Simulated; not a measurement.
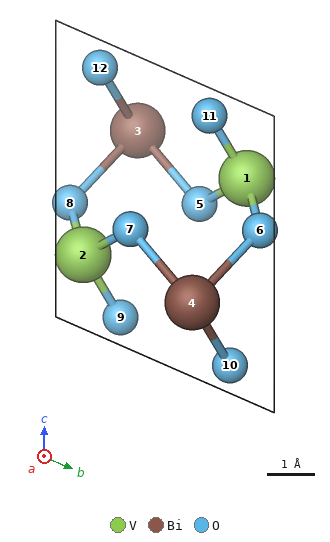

*The structure as given in the input (ball-and-stick view of the reduced cell, along the a axis; atoms are numbered from 1 in the order of the input).*

Near neighbours in the crystal (not all of them lie inside the picture): V has 4 O at 1.74 Å; Bi has 8 O at 2.45 to 2.51 Å; O has 2 Bi at 2.45 to 2.51 Å and 1 V at 1.74 Å.

**VBiO4: field-gradient calculation**

- system: VBiO4 (12 atoms in the cell)
- method: DFT PBE, scalar-relativistic, plane waves, PAW, no spin polarisation

The structure derives from an entry of the Crystallography Open Database. Figures and captions count atoms from 1; the log counts them from 0 in places.

## Input
```yaml
crystal:
  lattice:
    - [3.6523741374, -5.8897174405, -0.0358051839]
    - [3.6523741374, 5.8897174405, -0.0358051839]
    - [-3.6142579582, 0.0, 3.6891012501]
  atoms:
    - { symbol: V, position: [0.874943964, 0.125056036, 0.75] }
    - { symbol: V, position: [0.125056036, 0.874943964, 0.25] }
    - { symbol: Bi, position: [0.374892598, 0.625107402, 0.75] }
    - { symbol: Bi, position: [0.625107402, 0.374892598, 0.25] }
    - { symbol: O, position: [0.9352732072, 0.3415785061, 0.6391336083] }
    - { symbol: O, position: [0.6584214939, 0.0647267928, 0.8608663917] }
    - { symbol: O, position: [0.0647267928, 0.6584214939, 0.3608663917] }
    - { symbol: O, position: [0.3415785061, 0.9352732072, 0.1391336083] }
    - { symbol: O, position: [0.7979572454, 0.703987352, 0.8627110948] }
    - { symbol: O, position: [0.296012648, 0.2020427546, 0.6372889052] }
    - { symbol: O, position: [0.2020427546, 0.296012648, 0.1372889052] }
    - { symbol: O, position: [0.703987352, 0.7979572454, 0.3627110948] }
basis:
  ecutwfc: 420
  ecutrho_ratio: 4
kpoints:
  mp_grid: { grid: [6, 6, 8] }
hamiltonian:
  xc: pbe
  pseudopotentials: { kind: paw, frozen_core: stored }
scf:
  occupations: { method: gaussian, width: 0.05 }
output:
  forces: true
  stress: true
  eigenvalues: true
  efg:
    contact_densities: true
    quadrupole_moments_barn: { O: -0.02558, V: -0.052, Bi: -0.516 }
```

Launch command:
```bash
dft run input.yaml --threads 2 --pin off --max-ram 5120MiB --backend cpu --events-out ev --progress --plain --runs-dir out
```

## Output
```
Bi: output.efg is read without spin–orbit coupling, which moves field gradients at and beside such atoms by some per cent and up to a factor of two; PAW files take it under magnetization.noncollinear and magnetization.spin_orbit
Engine: dft, x86_64-unknown-linux-gnu
Pseudopotentials: kind: paw
Pseudopotential: V, paw, valence charge 13, recommended cutoff 420 eV (normal), V.paw
Pseudopotential: Bi, paw, valence charge 15, recommended cutoff 420 eV (normal), Bi.paw
Pseudopotential: O, paw, valence charge 6, recommended cutoff 420 eV (normal), O.paw
Functional definition: PBE
  parameter kappa = 0.804
  parameter beta = 0.06672455060314922
  exchange = pbe_x(kappa = kappa, mu = beta*pi^2/3)
  correlation = pbe_c(beta = beta)
Crystal: 12 atoms, lattice volume = 157.191 Å³
Basis set: ecut = 420 eV, 3091 PW (Γ), exchange–correlation on 96×96×72 points (8 copies of the dense FFT grid, shifted against one another)
Bands: 64, of which v1, the nominal top of the filled ones, is band 52 counted from 1 (51 counted from 0)
Symmetry: 4 space group operations
Space group: C2/c (ITA 15), of the structure as read, at distance tolerance 5.4e-5 Å
k-points: 89 of 288
Non-local potential: V, projectors of the file, l = 0: 3, l = 1: 2, l = 2: 3, l = 3: 1
Non-local potential: Bi, projectors of the file, l = 0: 2, l = 1: 2, l = 2: 2, l = 3: 2
Non-local potential: O, projectors of the file, l = 0: 2, l = 1: 2, l = 2: 1
PAW form: soft (Blöchl's): semilocal exchange-correlation on the pseudo side does not see the compensation charge
PAW one-centre angular grid: V, 590 points (default); XC on 64 Gauss nodes
PAW one-centre angular grid: Bi, 590 points (default); XC on 64 Gauss nodes
PAW one-centre angular grid: O, 110 points (default); XC on 64 Gauss nodes
Initial density: superposition of atomic densities (neutral atoms: chi_scale 0, normalization atom), corrected by the library's trained network
Initial wavefunctions: pseudopotential atomic-orbital guess
Functional: x = pbe(κ = 0.804, μ = 0.2195149727645171), c = pbe(β = 0.06672455060314922)
SCF iter   1: F=—  HF=-35161.143023 eV  |F-HF|=—  |Δ(HF+E_count)|=         —  Δρ=2.64e-3  dr2=9.47e-3  ethr=1.77e-3  ⟨swp⟩=6.0  Hψ=20339  notcnv=0  defer=46
preconditioner: auto → Resta (q_TF=auto, 2.547 Å⁻¹)  ε∞=5.0  [insulator: Δε(μ)=2.242 eV  Ē_g=13.817 eV  σ=0.050 eV  W_gap=1.00  n_scr=36 (ndim 8)  ℏωp=27.8 eV  f_vac=0.030  D(μ)=0.00/eV (n_scr^D=0)  ε∞_Penn≈5.0]
SCF iter   2: F=—  HF=-35161.149363 eV  |F-HF|=—  |Δ(HF+E_count)|=   6.34e-3  Δρ=2.79e-3  dr2=1.23e-2  ethr=9.10e-6  ⟨swp⟩=2.5  Hψ=11487  notcnv=0  defer=582
SCF iter   3: F=—  HF=-35161.148327 eV  |F-HF|=—  |Δ(HF+E_count)|=   1.04e-3  Δρ=8.03e-4  dr2=4.64e-4  ethr=9.10e-6  ⟨swp⟩=2.0  Hψ=7648  notcnv=0  defer=582
SCF iter   4: F=—  HF=-35161.148861 eV  |F-HF|=—  |Δ(HF+E_count)|=   5.34e-4  Δρ=1.36e-4  dr2=1.66e-5  ethr=4.47e-7  ⟨swp⟩=2.0  Hψ=7467  notcnv=0  defer=269
automatic band count: iteration 4 solves 60 bands in place of 64: the levels show a gap, and the empty bands left out lie too high to hold charge; the band table lists the bands solved (type scf.n_extra_bands for more)
SCF iter   5: F=—  HF=-35161.148792 eV  |F-HF|=—  |Δ(HF+E_count)|=   6.88e-5  Δρ=4.43e-5  dr2=1.89e-6  ethr=1.60e-8  ⟨swp⟩=2.0  Hψ=9038  notcnv=0  defer=269
SCF iter   6: F=—  HF=-35161.148794 eV  |F-HF|=—  |Δ(HF+E_count)|=   1.77e-6  Δρ=1.55e-5  dr2=3.47e-7  ethr=1.82e-9  ⟨swp⟩=2.0  Hψ=7345  notcnv=0  defer=269
SCF iter   7: F=—  HF=-35161.148794 eV  |F-HF|=—  |Δ(HF+E_count)|=   2.13e-7  Δρ=1.17e-5  dr2=2.22e-7  ethr=9.62e-11  ⟨swp⟩=8.6  Hψ=21495  notcnv=0
SCF iter   8: F=-35161.148794 eV  HF=-35161.148794 eV  |F-HF|=1.29e-9  |Δ(HF+E_count)|=   2.91e-8  Δρ=3.94e-6  dr2=1.53e-8  ethr=9.62e-11  ⟨swp⟩=3.0  Hψ=17928  notcnv=0
SCF 1 converged in 8 iterations: F = -35161.148794 eV  dr2 = 1.53e-8
  greatest PAW one-centre occupation: 1.000 electrons in one spin orbital (limit 2), on the V atom at site 1 (counted from 0), in its partial waves of l = 0
SCF converged after 8 iterations
Free energy (F): -35161.148794 eV
Harris-Foulkes:  -35161.148794 eV  (|F-HF|=1.29e-9)
Internal energy: -35161.148794 eV  (E = F + TS)
E sigma→0 (E₀):  -35161.148794 eV
Fermi energy:    9.392925 eV
--- Per-component energies (eV) ---
  E_band       = -717.551255
  E_kinetic    = 2666.924098
  E_local      = -8097.413066  (includes V_loc(G=0)·N_el)
  E_nonlocal   = 1411.384477
  E_hartree    = 2957.733805
  E_xc         = -1154.699874
  E_vxc        = -1372.461674  (∫ρ·V_xc dr)
  E_paw        = -24807.226531  (= ΣΔE_a)
  E_vpaw       = -1241.474088  (= ΣTr[D̂ρ^β])
  E_aug_tail   = 0.018846  (compensation charges beyond the density's cutoff)
  E_ewald      = -8137.870549
  E_smearing   = -0.000000  (= −TS)
  E_closure    = 0.000000  (closes the sum)
  Σ components = -35161.148794   (vs F -35161.148794, Δ=0.00e0)
--- Forces (eV/Å), atoms counted from 1 ---
  atom   1  V     -0.00000000    -0.00046154    -0.00000000
  atom   2  V      0.00000000     0.00046154     0.00000000
  atom   3  Bi    -0.00000000    -0.00049278    -0.00000000
  atom   4  Bi     0.00000000     0.00049278     0.00000000
  atom   5  O     -0.00072774    -0.00033729     0.00038821
  atom   6  O      0.00072774    -0.00033729    -0.00038821
  atom   7  O      0.00072774     0.00033729    -0.00038821
  atom   8  O     -0.00072774     0.00033729     0.00038821
  atom   9  O      0.00035645     0.00001899     0.00054181
  atom  10  O     -0.00035645     0.00001899    -0.00054181
  atom  11  O     -0.00035645    -0.00001899    -0.00054181
  atom  12  O      0.00035645    -0.00001899     0.00054181
  max |Σ_I F_I| component: 0.00e0 eV/Å
--- Stress (GPa, compression-positive) ---
        0.010465       0.000000      -0.013614
        0.000000       0.007908       0.000000
       -0.013610       0.000000      -0.002749
  P = ⅓ Tr σ = 0.0052 GPa (0.052 kbar)
--- PAW observables at the nuclei: V_zz in 10²¹ V/m², potentials from the cell's mean, atoms counted from 1 ---
  atom   1  V  V_zz =    +4.513147   η = 0.0083   by run symmetry: allowed   C_q = -5.6746 MHz
            electrostatic potential = -2690.649377 V   contact ρ = 66019.657773 e/Å³
  atom   2  V  V_zz =    +4.513147   η = 0.0083   by run symmetry: allowed   C_q = -5.6746 MHz
            electrostatic potential = -2690.649377 V   contact ρ = 66019.657773 e/Å³
  atom   3  Bi V_zz =    +1.723901   η = 0.0427   by run symmetry: allowed   C_q = -21.5088 MHz
            electrostatic potential = -17828.132260 V   contact ρ = 17906977.800013 e/Å³
  atom   4  Bi V_zz =    +1.723901   η = 0.0427   by run symmetry: allowed   C_q = -21.5088 MHz
            electrostatic potential = -17828.132260 V   contact ρ = 17906977.800013 e/Å³
  atom   5  O  V_zz =    -4.109797   η = 0.3523   by run symmetry: allowed   C_q = +2.5420 MHz
            electrostatic potential = -625.381668 V   contact ρ = 2159.342140 e/Å³
  atom   6  O  V_zz =    -4.109797   η = 0.3523   by run symmetry: allowed   C_q = +2.5420 MHz
            electrostatic potential = -625.381668 V   contact ρ = 2159.342140 e/Å³
  atom   7  O  V_zz =    -4.109797   η = 0.3523   by run symmetry: allowed   C_q = +2.5420 MHz
            electrostatic potential = -625.381668 V   contact ρ = 2159.342140 e/Å³
  atom   8  O  V_zz =    -4.109797   η = 0.3523   by run symmetry: allowed   C_q = +2.5420 MHz
            electrostatic potential = -625.381668 V   contact ρ = 2159.342140 e/Å³
  atom   9  O  V_zz =    -4.075575   η = 0.3605   by run symmetry: allowed   C_q = +2.5208 MHz
            electrostatic potential = -625.383652 V   contact ρ = 2159.355188 e/Å³
  atom  10  O  V_zz =    -4.075575   η = 0.3605   by run symmetry: allowed   C_q = +2.5208 MHz
            electrostatic potential = -625.383652 V   contact ρ = 2159.355188 e/Å³
  atom  11  O  V_zz =    -4.075575   η = 0.3605   by run symmetry: allowed   C_q = +2.5208 MHz
            electrostatic potential = -625.383652 V   contact ρ = 2159.355188 e/Å³
  atom  12  O  V_zz =    -4.075575   η = 0.3605   by run symmetry: allowed   C_q = +2.5208 MHz
            electrostatic potential = -625.383652 V   contact ρ = 2159.355188 e/Å³
--- Band table (eV; the first three rows and the last of 89) ---
  k-point 0: bands = ["-55.8910", "-55.8904", "-29.8211", "-29.8206", "-29.8193", "-29.8187", "-29.8033", "-29.7937", "-13.7711", "-13.7305", "-13.7301", "-13.7239", "-13.7201", "-13.7142", "-13.7096", "-13.7066", "-13.7056", "-13.6839", "-9.6000", "-8.5399", "-8.2081", "-8.2043", "-8.1843", "-8.0192", "-8.0135", "-8.0063", "-1.3801", "-0.5519", "3.1514", "3.7415", "3.7478", "3.8075", "4.4965", "4.8431", "4.8475", "5.1245", "5.1860", "5.5283", "5.5316", "5.5375", "6.0557", "6.1135", "6.3265", "6.3339", "6.6006", "6.6101", "6.6142", "6.7962", "7.3594", "7.6861", "7.6871", "7.8845", "10.7351", "11.1947", "11.4636", "11.6745", "12.4171", "12.4379", "12.4428", "12.5538"]
  k-point 1: bands = ["-55.8910", "-55.8904", "-29.8211", "-29.8206", "-29.8194", "-29.8189", "-29.8028", "-29.7940", "-13.7717", "-13.7324", "-13.7308", "-13.7295", "-13.7153", "-13.7136", "-13.7089", "-13.7061", "-13.7042", "-13.6825", "-9.5197", "-8.5187", "-8.2396", "-8.2319", "-8.2071", "-8.1000", "-8.0344", "-7.9537", "-1.3483", "-0.5776", "3.2200", "3.5087", "3.8512", "4.1298", "4.3052", "4.9207", "4.9502", "5.0797", "5.1570", "5.3890", "5.5248", "5.5538", "5.7931", "6.1302", "6.3270", "6.3655", "6.3930", "6.7327", "6.7468", "6.9717", "7.5525", "7.6847", "7.7031", "7.7448", "10.7630", "11.1573", "11.3878", "11.3936", "12.2469", "12.2606", "12.4484", "12.5871"]
  k-point 2: bands = ["-55.8909", "-55.8904", "-29.8210", "-29.8206", "-29.8197", "-29.8193", "-29.8016", "-29.7949", "-13.7739", "-13.7445", "-13.7319", "-13.7264", "-13.7183", "-13.7084", "-13.7064", "-13.7041", "-13.7018", "-13.6800", "-9.2931", "-8.4639", "-8.3385", "-8.3217", "-8.1976", "-8.1869", "-8.1065", "-7.9622", "-1.2495", "-0.6502", "3.3746", "3.4219", "3.8309", "4.0266", "4.5549", "4.9297", "5.1178", "5.1453", "5.1953", "5.3409", "5.3780", "5.4747", "5.5378", "6.0379", "6.1544", "6.1961", "6.4736", "6.9479", "6.9974", "7.2176", "7.2934", "7.4091", "7.7903", "8.1585", "10.8939", "10.9582", "11.1060", "11.4235", "11.9768", "12.2444", "12.4839", "12.6183"]
  k-point 88: bands = ["-55.8906", "-55.8906", "-29.8209", "-29.8209", "-29.8199", "-29.8199", "-29.7980", "-29.7980", "-13.7700", "-13.7700", "-13.7264", "-13.7264", "-13.7151", "-13.7151", "-13.7057", "-13.7057", "-13.6834", "-13.6834", "-8.6196", "-8.6196", "-8.4335", "-8.4335", "-8.3294", "-8.3294", "-8.0920", "-8.0920", "-0.9161", "-0.9161", "3.5741", "3.5741", "3.6850", "3.6850", "4.4970", "4.4970", "5.2612", "5.2612", "5.3617", "5.3617", "5.5134", "5.5134", "5.7752", "5.7752", "6.1274", "6.1274", "6.6833", "6.6833", "7.1379", "7.1379", "7.5078", "7.5078", "7.9378", "7.9378", "11.1396", "11.1396", "11.3703", "11.3703", "11.8762", "11.8762", "12.0938", "12.0938"]
```

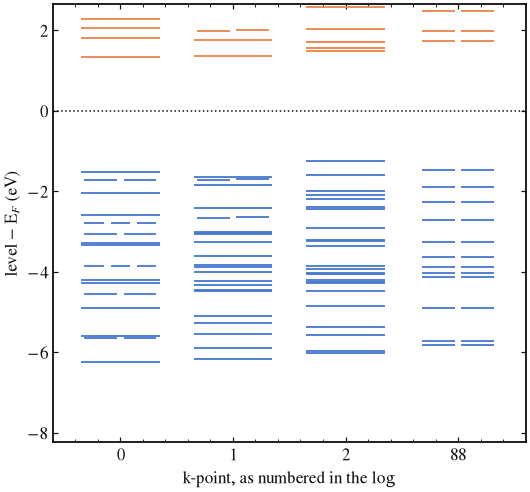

*Kohn–Sham levels near the Fermi level (dotted) at the few k-points that the log prints; levels within 0.02 eV of each other stand side by side.*

Among these points the highest filled and lowest empty levels are 2.58 eV apart; the gap on the full mesh, 2.22 eV, has an edge at a point that isn't printed.

## Results in brief

| quantity | value |
| --- | --- |
| outcome | converged |
| space group (tolerance 0.01 Å) | I4₁/a (88) |
| electrons treated | 104 |
| free energy | −35161.1488 eV |
| Fermi energy | 9.393 eV |
| gap on the k-point mesh | 2.22 eV |
| pressure | 0.01 GPa |
| field gradient V_zz (10²¹ V/m²) | V 4.51, V 4.51, Bi 1.72, Bi 1.72, O −4.11, O −4.11, O −4.11, O −4.11 (the first 8 of 12 sites) |
| largest force (length of the vector), held atoms and coordinates included | 0.001 eV/Å |
| hardware | 2 threads of Intel Xeon @ 2.50GHz (Skylake/Cascade Lake), 189 GiB of memory available, shared host |
| wall time | 58 s (CPU time 1.8 min) |
| peak memory | 0.93 GiB |

## Notes

The program warns: the field gradients leave out spin–orbit coupling. Spin–orbit coupling is left out, which matters for Bi.
